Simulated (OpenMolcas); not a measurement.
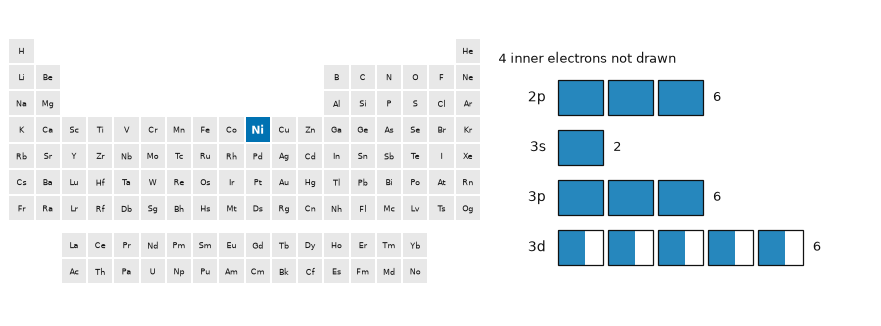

Left, the place of nickel in the periodic table; right, the outer shells of the leading configuration of the lowest level: a box for each of the 2l + 1 orbitals, shaded by the share of the shell that is filled, with the electron count at the right.

**Ni⁴⁺: multiconfigurational calculation (part 1 of 2)**

- system: Ni⁴⁺, among 4 point charges of −3 e at 1.82 Å, tetrahedron (Td), whose field is part of the energies.
- method: state-averaged CASSCF, active space 6 electrons in the shell 3d, basis ANO-RCC-VDZP, DKH2 scalar Hamiltonian, spin-orbit coupling by RASSI with atomic mean-field integrals (OpenMolcas)

### Output (extracts)
```
--- SEWARD ---
Basis set label: NI.ANO-RCC...5S4P2D1F.

      Electronic valence basis set:
      ------------------
      Associated Effective Charge  28.000000 au
      Associated Actual Charge     28.000000 au
      Nuclear Model: Point charge

      Shell  nPrim  nBasis  Cartesian Spherical Contaminant
         s      21       5        X
         p      15       4        X
         d      10       2                 X
         f       6       1                 X
                  Relativistic Douglas-Kroll-Hess integrals:
                    - DKH order of Hamiltonian: 2
                    - DKH order of Properties : 0
                  Atomic mean-field integrals
--- RASSCF ---
Wave function specifications:
      -----------------------------

      Number of closed shell electrons          18
      Number of electrons in active shells       6
      Max number of holes in RAS1 space          0
      Max nr of electrons in RAS3 space          0
      Number of inactive orbitals                9
      Number of active orbitals                  5
      Number of secondary orbitals              20
      Spin quantum number                      2.0
      State symmetry                             1
Orbital specifications:
      -----------------------

      Symmetry species                           1
                                                 a
      Frozen orbitals                            0
      Inactive orbitals                          9
      Active orbitals                            5
      RAS1 orbitals                              0
      RAS2 orbitals                              5
      RAS3 orbitals                              0
      Secondary orbitals                        20
      Deleted orbitals                           0
      Number of basis functions                 34
      Number of CSFs                             5
      Number of root(s) required                 5
      Iter CI   SX   CI       RASSCF       Energy    max ROT     max BLB   max BLB  Level Ln srch  Step   QN
          iter iter root      energy       change     param      element    value   shift minimum  type update
 Nr of preliminary CI iterations:   1
      Total energies have been shifted. Add                -1000.00 au
        1   1    7    0  -528.07876588    0.00E+00  -2.07E-01*  11  24 1  8.57E-01*  0.00   0.00    SX    NO
        2   1    7    0  -528.91660717   -8.38E-01*  3.92E-02    8  21 1  4.06E-01*  0.07   0.00    SX    NO
        3   1    7    0  -528.95456776   -3.80E-02* -3.28E-02    7  20 1 -9.70E-02*  0.00   0.00    SX    NO
        4   1    7    0  -528.96160843   -7.04E-03*  1.84E-02    8  21 1  7.57E-02*  0.00   0.00    SX    NO
        5   1    6    0  -528.96388486   -2.28E-03* -6.91E-03    8  21 1 -4.37E-02*  0.00   0.62    QN   YES
        6   1    5    0  -528.96531200   -1.43E-03*  3.43E-04    7  20 1 -1.39E-03*  0.00   1.04    QN   YES
        7   1    4    0  -528.96531461   -2.61E-06*  7.29E-06    9  22 1  6.17E-05   0.00   1.00    QN   YES
        8   1    3    0  -528.96531461   -2.15E-09  -2.15E-06    7  20 1  7.83E-06   0.00   1.15    QN   YES
      Convergence after  8 iterations
        9   1    3    0  -528.96531461   -5.75E-11  -2.15E-06    7  20 1 -6.87E-07   0.00   1.15    QN   YES
      Natural orbitals and occupation numbers for root  1
      sym 1:   1.000000   1.000000   2.000000   1.000000   1.000000
      Natural orbitals and occupation numbers for root  2
      sym 1:   1.000000   1.000000   1.000000   1.000000   2.000000
      Natural orbitals and occupation numbers for root  3
      sym 1:   1.000000   2.000000   1.000000   1.000000   1.000000
::    RASSCF root number  1 Total energy:  -1528.97085269
::    RASSCF root number  2 Total energy:  -1528.97085269
::    RASSCF root number  3 Total energy:  -1528.96162256
::    RASSCF root number  4 Total energy:  -1528.96162256
::    RASSCF root number  5 Total energy:  -1528.96162256
--- RASSCF ---
Wave function specifications:
      -----------------------------

      Number of closed shell electrons          18
      Number of electrons in active shells       6
      Max number of holes in RAS1 space          0
      Max nr of electrons in RAS3 space          0
      Number of inactive orbitals                9
      Number of active orbitals                  5
      Number of secondary orbitals              20
      Spin quantum number                      1.0
      State symmetry                             1
Orbital specifications:
      -----------------------

      Symmetry species                           1
                                                 a
      Frozen orbitals                            0
      Inactive orbitals                          9
      Active orbitals                            5
      RAS1 orbitals                              0
      RAS2 orbitals                              5
      RAS3 orbitals                              0
      Secondary orbitals                        20
      Deleted orbitals                           0
      Number of basis functions                 34
      Number of CSFs                            45
      Number of root(s) required                45
      Iter CI   SX   CI       RASSCF       Energy    max ROT     max BLB   max BLB  Level Ln srch  Step   QN
          iter iter root      energy       change     param      element    value   shift minimum  type update
 Nr of preliminary CI iterations:   1
      Total energies have been shifted. Add                -1000.00 au
        1   1    6    0  -528.76240376    0.00E+00  -9.13E-03   13  26 1 -2.38E-02*  0.00   0.00    SX    NO
        2   1    6    0  -528.76304857   -6.45E-04* -3.84E-03    8  22 1 -1.97E-02*  0.00   0.00    SX    NO
        3   1    6    0  -528.76317532   -1.27E-04* -2.60E-03    8  22 1  9.75E-03*  0.00   0.00    SX    NO
        4   1    6    0  -528.76322127   -4.59E-05* -1.58E-03    8  22 1 -6.33E-03*  0.00   0.00    SX    NO
        5   1    6    0  -528.76323893   -1.77E-05* -6.04E-04    8  22 1  3.88E-03*  0.00   0.62    QN   YES
        6   1    4    0  -528.76324983   -1.09E-05*  1.38E-06    8  22 1  6.76E-06   0.00   1.00    QN   YES
        7   1    2    0  -528.76324983   -5.09E-11   2.26E-08    8  22 1 -1.90E-07   0.00   1.00    QN   YES
      Convergence after  7 iterations
        8   1    2    0  -528.76324983   -1.36E-12   2.26E-08    8  22 1 -1.80E-08   0.00   1.00    QN   YES
      Natural orbitals and occupation numbers for root  1
      sym 1:   1.612898   1.010611   1.011589   0.633573   1.731330
      Natural orbitals and occupation numbers for root  2
      sym 1:   1.704208   0.633127   1.011324   1.009658   1.641682
      Natural orbitals and occupation numbers for root  3
      sym 1:   1.713995   1.011854   0.633251   1.009509   1.631391
::    RASSCF root number  1 Total energy:  -1528.83986184
::    RASSCF root number  2 Total energy:  -1528.83986184
::    RASSCF root number  3 Total energy:  -1528.83986184
::    RASSCF root number  4 Total energy:  -1528.83717784
::    RASSCF root number  5 Total energy:  -1528.83717784
::    RASSCF root number  6 Total energy:  -1528.83215612
::    RASSCF root number  7 Total energy:  -1528.83215612
::    RASSCF root number  8 Total energy:  -1528.83215612
::    RASSCF root number  9 Total energy:  -1528.83055591
::    RASSCF root number 10 Total energy:  -1528.83055591
::    RASSCF root number 11 Total energy:  -1528.83055591
::    RASSCF root number 12 Total energy:  -1528.82038230
::    RASSCF root number 13 Total energy:  -1528.82038230
::    RASSCF root number 14 Total energy:  -1528.82038230
::    RASSCF root number 15 Total energy:  -1528.81680089
::    RASSCF root number 16 Total energy:  -1528.81392742
::    RASSCF root number 17 Total energy:  -1528.81392742
::    RASSCF root number 18 Total energy:  -1528.81392742
::    RASSCF root number 19 Total energy:  -1528.80804527
::    RASSCF root number 20 Total energy:  -1528.80804527
::    RASSCF root number 21 Total energy:  -1528.80804527
::    RASSCF root number 22 Total energy:  -1528.80370136
::    RASSCF root number 23 Total energy:  -1528.80005203
::    RASSCF root number 24 Total energy:  -1528.80005203
::    RASSCF root number 25 Total energy:  -1528.80005203
::    RASSCF root number 26 Total energy:  -1528.79968323
::    RASSCF root number 27 Total energy:  -1528.79968323
::    RASSCF root number 28 Total energy:  -1528.79409951
::    RASSCF root number 29 Total energy:  -1528.79409951
::    RASSCF root number 30 Total energy:  -1528.79409951
--- RASSCF ---
Wave function specifications:
      -----------------------------

      Number of closed shell electrons          18
      Number of electrons in active shells       6
      Max number of holes in RAS1 space          0
      Max nr of electrons in RAS3 space          0
      Number of inactive orbitals                9
      Number of active orbitals                  5
      Number of secondary orbitals              20
      Spin quantum number                      0.0
      State symmetry                             1
Orbital specifications:
      -----------------------

      Symmetry species                           1
                                                 a
      Frozen orbitals                            0
      Inactive orbitals                          9
      Active orbitals                            5
      RAS1 orbitals                              0
      RAS2 orbitals                              5
      RAS3 orbitals                              0
      Secondary orbitals                        20
      Deleted orbitals                           0
      Number of basis functions                 34
      Number of CSFs                            50
      Number of root(s) required                50
      Iter CI   SX   CI       RASSCF       Energy    max ROT     max BLB   max BLB  Level Ln srch  Step   QN
          iter iter root      energy       change     param      element    value   shift minimum  type update
 Nr of preliminary CI iterations:   1
      Total energies have been shifted. Add                -1000.00 au
        1   1    5    0  -528.66264063    0.00E+00  -4.55E-03   13  26 1 -1.19E-02*  0.00   0.00    SX    NO
        2   1    6    0  -528.66280182   -1.61E-04* -1.92E-03    9  20 1 -9.68E-03*  0.00   0.00    SX    NO
        3   1    6    0  -528.66283349   -3.17E-05* -1.30E-03    9  20 1  4.80E-03*  0.00   0.00    SX    NO
        4   1    6    0  -528.66284508   -1.16E-05* -7.92E-04    9  20 1 -3.13E-03*  0.00   0.00    SX    NO
        5   1    5    0  -528.66284953   -4.46E-06* -3.04E-04    9  20 1  1.92E-03*  0.00   0.62    QN   YES
        6   1    3    0  -528.66285231   -2.77E-06*  4.39E-07   13  26 1 -1.71E-06   0.00   1.00    QN   YES
        7   1    2    0  -528.66285231   -1.82E-12   2.12E-08    9  20 1 -1.72E-07   0.00   0.60    QN   YES
      Convergence after  7 iterations
        8   1    2    0  -528.66285231   -2.05E-12   2.12E-08    9  20 1 -1.68E-08   0.00   0.60    QN   YES
      Natural orbitals and occupation numbers for root  1
      sym 1:   1.723288   0.955327   0.670513   1.063374   1.587498
      Natural orbitals and occupation numbers for root  2
      sym 1:   1.723288   0.729435   0.837482   1.122297   1.587498
      Natural orbitals and occupation numbers for root  3
      sym 1:   1.397736   0.663086   1.047558   0.955319   1.936301
::    RASSCF root number  1 Total energy:  -1528.77453683
::    RASSCF root number  2 Total energy:  -1528.77453683
::    RASSCF root number  3 Total energy:  -1528.77394457
::    RASSCF root number  4 Total energy:  -1528.77394457
::    RASSCF root number  5 Total energy:  -1528.77394457
::    RASSCF root number  6 Total energy:  -1528.77112566
::    RASSCF root number  7 Total energy:  -1528.76643020
::    RASSCF root number  8 Total energy:  -1528.76643020
::    RASSCF root number  9 Total energy:  -1528.76643020
::    RASSCF root number 10 Total energy:  -1528.76624584
::    RASSCF root number 11 Total energy:  -1528.76602148
::    RASSCF root number 12 Total energy:  -1528.76602148
::    RASSCF root number 13 Total energy:  -1528.76602148
::    RASSCF root number 14 Total energy:  -1528.76107877
::    RASSCF root number 15 Total energy:  -1528.76107877
::    RASSCF root number 16 Total energy:  -1528.76107877
::    RASSCF root number 17 Total energy:  -1528.75527675
::    RASSCF root number 18 Total energy:  -1528.75527675
::    RASSCF root number 19 Total energy:  -1528.75054892
::    RASSCF root number 20 Total energy:  -1528.75054892
::    RASSCF root number 21 Total energy:  -1528.75054892
::    RASSCF root number 22 Total energy:  -1528.74735599
::    RASSCF root number 23 Total energy:  -1528.72052861
::    RASSCF root number 24 Total energy:  -1528.71081409
::    RASSCF root number 25 Total energy:  -1528.71081409
::    RASSCF root number 26 Total energy:  -1528.70187695
::    RASSCF root number 27 Total energy:  -1528.70187695
::    RASSCF root number 28 Total energy:  -1528.70187695
::    RASSCF root number 29 Total energy:  -1528.66524301
::    RASSCF root number 30 Total energy:  -1528.66524301
--- RASSI ---
SPIN-FREE ENERGIES:
  (Shifted by EMIN (a.u.) =      -1528.9708526904)

 SF State       Relative EMIN(au)   Rel lowest level(eV)    D:o, cm**(-1)      L_eff

     1             0.0000000000        0.0000000000              0.0000         2.0
     2             0.0000000000        0.0000000000              0.0000         2.0
     3             0.0092301276        0.2511645667           2025.7788         2.0
     4             0.0092301276        0.2511645667           2025.7788         2.0
     5             0.0092301276        0.2511645667           2025.7788         2.0
     6             0.1309908553        3.5644427583          28749.1697         4.9
     7             0.1309908553        3.5644427583          28749.1697         4.9
     8             0.1309908553        3.5644427583          28749.1697         4.9
     9             0.1336748518        3.6374780228          29338.2388         5.0
    10             0.1336748518        3.6374780228          29338.2388         5.0
    11             0.1386965719        3.7741259888          30440.3790         4.9
    12             0.1386965719        3.7741259888          30440.3790         4.9
    13             0.1386965719        3.7741259888          30440.3790         4.9
    14             0.1402967794        3.8176698546          30791.5840         4.7
    15             0.1402967794        3.8176698546          30791.5840         4.7
    16             0.1402967794        3.8176698546          30791.5840         4.7
    17             0.1504703934        4.0945079946          33024.4341         2.4
    18             0.1504703934        4.0945079946          33024.4341         2.4
    19             0.1504703934        4.0945079946          33024.4341         2.4
    20             0.1540517974        4.1919629620          33810.4615         3.0
    21             0.1569252675        4.2701540661          34441.1152         3.1
    22             0.1569252675        4.2701540661          34441.1152         3.1
    23             0.1569252675        4.2701540661          34441.1152         3.1
    24             0.1628074240        4.4302156969          35732.0994         2.9
    25             0.1628074240        4.4302156969          35732.0994         2.9
    26             0.1628074240        4.4302156969          35732.0994         2.9
    27             0.1671513260        4.5484192931          36685.4757         4.0
    28             0.1708006592        4.6477227075          37486.4117         3.9
    29             0.1708006592        4.6477227075          37486.4117         3.9
    30             0.1708006592        4.6477227075          37486.4117         3.9
    31             0.1711694568        4.6577582037          37567.3534         4.0
    32             0.1711694568        4.6577582037          37567.3534         4.0
    33             0.1767531806        4.8096990672          38792.8392         4.0
    34             0.1767531806        4.8096990672          38792.8392         4.0
    35             0.1767531806        4.8096990672          38792.8392         4.0
    51             0.1963158569        5.3420266078          43086.3503         5.9
    52             0.1963158569        5.3420266078          43086.3503         5.9
    53             0.1969081209        5.3581429315          43216.3372         5.8
    54             0.1969081209        5.3581429315          43216.3372         5.8
    55             0.1969081209        5.3581429315          43216.3372         5.8
Eigenvalues of complex Hamiltonian:
   -----------------------------------
  (Shifted by EMIN (a.u.) =      -1528.9708526904)

 SO State       Relative EMIN(au)   Rel lowest level(eV)    D:o, cm**(-1)     J-value
```

(Continued in part 2.) Outcome of the run: converged.

Cost: the OpenMolcas run behind this needed 25 s of wall time on one thread of Intel Xeon Platinum 8488C (Sapphire Rapids). The command was `OMP_NUM_THREADS=1 MOLCAS_MEM=1689 MOLCAS_PROJECT=a pymolcas a.inp > a.log`. The host was shared with other jobs.
